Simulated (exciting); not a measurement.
# Li3BrO: the O K edge from the Bethe–Salpeter equation

Wanted: the near-edge spectrum and the bound core excitons at the O K edge of Li3BrO.

Method: X-ray absorption, core-level Bethe-Salpeter equation, exchange and statically screened direct term, Tamm-Dancoff, all-electron LAPW+lo LDA, in exciting sodium.

## (1) The structure

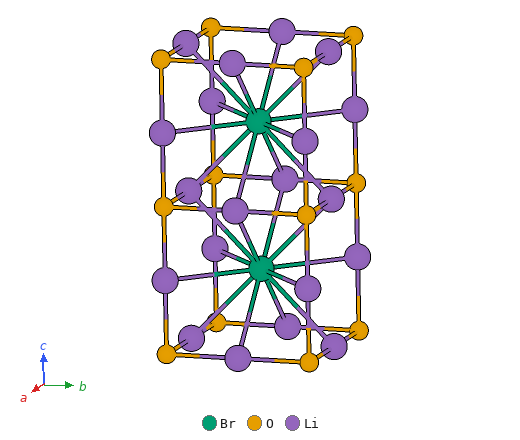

The cell as given, slightly off an axis (bromine teal, oxygen orange, lithium purple). 1×1×2 cells are drawn. Some periodic images of atoms are drawn too.

As a file:

```cif
data_structure
_symmetry_space_group_name_H-M 'P 1'
_symmetry_Int_Tables_number 1
_cell_length_a 4.0560
_cell_length_b 4.0560
_cell_length_c 4.0560
_cell_angle_alpha 90.000
_cell_angle_beta 90.000
_cell_angle_gamma 90.000
_cell_volume 66.73
loop_
_atom_site_label
_atom_site_type_symbol
_atom_site_fract_x
_atom_site_fract_y
_atom_site_fract_z
_atom_site_occupancy
Br1 Br 0.50000 0.50000 0.50000 1
O2 O 0.00000 0.00000 0.00000 1
Li3 Li 0.00000 0.00000 0.50000 1
Li4 Li 0.00000 0.50000 0.00000 1
Li5 Li 0.50000 0.00000 0.00000 1
```

Differences between curves are given as r.m.s. difference over r.m.s. height.

## (2) Ground state

The species files are the program's own, with muffin-tin radii set in the input.

Contents of input.xml:

```
<input>
  <title>Li3BrO</title>
  <structure speciespath="." autormt="false" epslat="1.0e-5">
    <crystal>
      <basevect>7.6647291601 0.0000000000 0.0000000000</basevect>
      <basevect>0.0000000000 7.6647291601 0.0000000000</basevect>
      <basevect>0.0000000000 0.0000000000 7.6647291601</basevect>
    </crystal>
    <species speciesfile="Br.xml" rmt="2.300">
      <atom coord="0.5000000000 0.5000000000 0.5000000000"/>
    </species>
    <species speciesfile="O.xml" rmt="1.813">
      <atom coord="0.0000000000 0.0000000000 0.0000000000"/>
    </species>
    <species speciesfile="Li.xml" rmt="1.904">
      <atom coord="0.0000000000 0.0000000000 0.5000000000"/>
      <atom coord="0.0000000000 0.5000000000 0.0000000000"/>
      <atom coord="0.5000000000 0.0000000000 0.0000000000"/>
    </species>
  </structure>
  <groundstate do="fromscratch" xctype="LDA_PW" ngridk="4 4 4" rgkmax="7" gmaxvr="14" nempty="8" swidth="0.001" maxscl="100" epsengy="1e-5"/>
</input>
```

Started as:

```
$ OMP_NUM_THREADS=1 mpirun -n 4 exciting
```

Log:

```text
EXCITING SODIUM started
********************************************************************************
* Ground-state run starting from atomic densities                              *
********************************************************************************
+ Starting initialization                                                      +
 Lattice vectors (cartesian) :
      7.6647291601      0.0000000000      0.0000000000
      0.0000000000      7.6647291601      0.0000000000
      0.0000000000      0.0000000000      7.6647291601
 Reciprocal lattice vectors (cartesian) :
      0.8197530762      0.0000000000      0.0000000000
      0.0000000000      0.8197530762      0.0000000000
      0.0000000000      0.0000000000      0.8197530762
 Unit cell volume                           :     450.2880689715
 Brillouin zone volume                      :       0.5508700553
 Species :    1 (Br)
     parameters loaded from                 :    Br.xml
     name                                   :    bromine
     nuclear charge                         :     -35.00000000
     electronic charge                      :      35.00000000
     atomic mass                            :  145656.08150000
     muffin-tin radius                      :       2.30000000
     # of radial points in muffin-tin       :     350
     atomic positions (lattice) :
       1 :   0.00000000  0.00000000  0.00000000
 Species :    2 (O)
     parameters loaded from                 :    O.xml
     name                                   :    oxygen
     nuclear charge                         :      -8.00000000
     electronic charge                      :       8.00000000
     atomic mass                            :   29165.12203000
     muffin-tin radius                      :       1.81300000
     # of radial points in muffin-tin       :     250
     atomic positions (lattice) :
       1 :   0.50000000  0.50000000  0.50000000
 Species :    3 (Li)
     parameters loaded from                 :    Li.xml
     name                                   :    lithium
     nuclear charge                         :      -3.00000000
     electronic charge                      :       3.00000000
     atomic mass                            :   12652.66897000
     muffin-tin radius                      :       1.90400000
     # of radial points in muffin-tin       :     250
     atomic positions (lattice) :
       1 :   0.50000000  0.50000000  0.00000000
       2 :   0.50000000  0.00000000  0.50000000
       3 :   0.00000000  0.50000000  0.50000000
 Total number of atoms per unit cell        :       5
 Spin treatment                             :    spin-unpolarised
 Number of Bravais lattice symmetries       :      48
 Number of crystal symmetries               :      48
 k-point grid                               :       4    4    4
 Total number of k-points                   :      10
 k-point set is reduced with crystal symmetries
 R^MT_min * |G+k|_max (rgkmax)              :       7.00000000
 Species with R^MT_min                      :       2 (O)
 Maximum |G+k| for APW functions            :       3.86100386
 Maximum |G| for potential and density      :      14.00000000
 G-vector grid sizes                        :      36    36    36
 Total number of G-vectors                  :   20815
 Maximum angular momentum used for
     APW functions                          :       8
     computing H and O matrix elements      :       8
     potential and density                  :       8
     inner part of muffin-tin               :       2
 Total nuclear charge                       :     -52.00000000
 Total electronic charge                    :      52.00000000
 Total core charge                          :      20.00000000
 Total valence charge                       :      32.00000000
 Number of empty states                     :       8
 Total number of valence states             :      25
 Maximum Hamiltonian size                   :     486
 Maximum number of plane-waves              :     461
 Total number of local-orbitals             :      25
 Exchange-correlation type                  :       3
     Perdew-Wang, Phys. Rev. B 45, 13244 (1992)
 Smearing scheme                            :    Gaussian
 Smearing width                             :       0.00100000
 Using multisecant Broyden potential mixing
+ Ending initialization                                                        +
********************************************************************************
* Groundstate module started                                                   *
********************************************************************************
 Output level for this task is set to normal
+ Self-consistent loop started                                                 +
 Density and potential initialised from atomic data
+ SCF iteration number :    1                                                  +
 Total energy                               :     -2700.10035608
 _______________________________________________________________
 Fermi energy                               :         0.10289453
 Kinetic energy                             :      2766.65103561
 Coulomb energy                             :     -5363.98888989
 Exchange energy                            :       -98.47142637
 Correlation energy                         :        -4.29107542
 DOS at Fermi energy (states/Ha/cell)       :         0.00000000
 Electron charges :
     core                                   :        20.00000000
     core leakage                           :         0.00004896
     valence                                :        32.00000000
     interstitial                           :         4.07703582
     charge in muffin-tin spheres :
                  atom     1    Br          :        32.99234812
                  atom     2     O          :         8.44456467
                  atom     3    Li          :         2.16201713
                  atom     4    Li          :         2.16201713
                  atom     5    Li          :         2.16201713
     total charge in muffin-tins            :        47.92296418
     total charge                           :        52.00000000
 Estimated fundamental gap                  :         0.16276050
        valence-band maximum at    6      0.5000  0.5000  0.0000
     conduction-band minimum at    1      0.0000  0.0000  0.0000
[... further iterations ...]
| Convergence targets achieved. Performing final SCF iteration                 +
 Total energy                               :     -2700.67152569
 _______________________________________________________________
 Fermi energy                               :         0.11978713
 Kinetic energy                             :      2764.76744493
 Coulomb energy                             :     -5363.04709761
 Exchange energy                            :       -98.11690094
 Correlation energy                         :        -4.27497208
 DOS at Fermi energy (states/Ha/cell)       :         0.00000000
 Electron charges :
     core                                   :        20.00000000
     core leakage                           :         0.00004832
     valence                                :        32.00000000
     interstitial                           :         4.43430326
     charge in muffin-tin spheres :
                  atom     1    Br          :        33.25222489
                  atom     2     O          :         7.67259943
                  atom     3    Li          :         2.21362414
                  atom     4    Li          :         2.21362414
                  atom     5    Li          :         2.21362414
     total charge in muffin-tins            :        47.56569674
     total charge                           :        52.00000000
 Estimated fundamental gap                  :         0.14563151
        valence-band maximum at    6      0.5000  0.5000  0.0000
     conduction-band minimum at    1      0.0000  0.0000  0.0000
+ Self-consistent loop stopped                                                 +
 STATE.OUT is written
********************************************************************************
* Groundstate module stopped                                                   *
********************************************************************************
 Total time spent (seconds)                 :        48.15
- CAUTION! Warnings have been written in file WARNING.OUT !                    -
| EXCITING SODIUM stopped                                                      =
```

It took 50 s on 4 MPI ranks of Intel Xeon at 2.70GHz, shared host.

The warnings file holds hints only, no warning.

The mesh shows a gap of 3.96 eV. Core levels (Dirac, from the valence top):

```
atom  level  energy (eV)
  Br  2s1/2      -1723.0
  Br  2p1/2      -1552.5
  Br  2p3/2      -1505.0
  Br  3s1/2       -230.4
  Br  3p1/2       -171.1
  Br  3p3/2       -164.3
   O  1s1/2       -499.1
```

## (3) A richer basis for the empty states

Each species file gets more local orbitals, built from u and its energy derivative at 0.15 Ha and u at 0.9 Ha.

input.xml is that of step 2.

Contents of SPECIES.xml, added lines:

```
<lo l="L">  <!-- L = 0, 1, 2 -->
  <wf matchingOrder="0" trialEnergy="0.1500" searchE="false"/>
  <wf matchingOrder="1" trialEnergy="0.1500" searchE="false"/>
  <wf matchingOrder="0" trialEnergy="0.9000" searchE="false"/>
</lo>
```

Started as:

```
$ OMP_NUM_THREADS=1 mpirun -n 4 exciting
```

Log:

```text
EXCITING SODIUM started
********************************************************************************
* Ground-state run starting from atomic densities                              *
********************************************************************************
+ Starting initialization                                                      +
[... lattice and species ...]
 Spin treatment                             :    spin-unpolarised
 Number of Bravais lattice symmetries       :      48
[...]
+ Self-consistent loop stopped                                                 +
 STATE.OUT is written
********************************************************************************
* Groundstate module stopped                                                   *
********************************************************************************
 Total time spent (seconds)                 :        44.57
- CAUTION! Warnings have been written in file WARNING.OUT !                    -
| EXCITING SODIUM stopped                                                      =
[key lines of the parts left out:]
Total energy                               :     -2700.67226676
Fermi energy                               :         0.12000560
```

Run time: 46 s. Hardware: 4 MPI ranks.

Against the first ground state the total energy moves by -4 meV an atom and the gap by -0.01 eV.

[end of part 1 of 3]

[Banner, clock and machine lines of the logs are left out without a mark of their own.]

[Logs are printed without paths, hosts, clocks, repeated set-up lines and the standing remarks that a program may print on its own settings, such as how far it seeks lower states.]

[Hosts, paths, dates, database ids (printed as entryN), source tags and the programs' standing remarks are cut or masked in the printed files.]
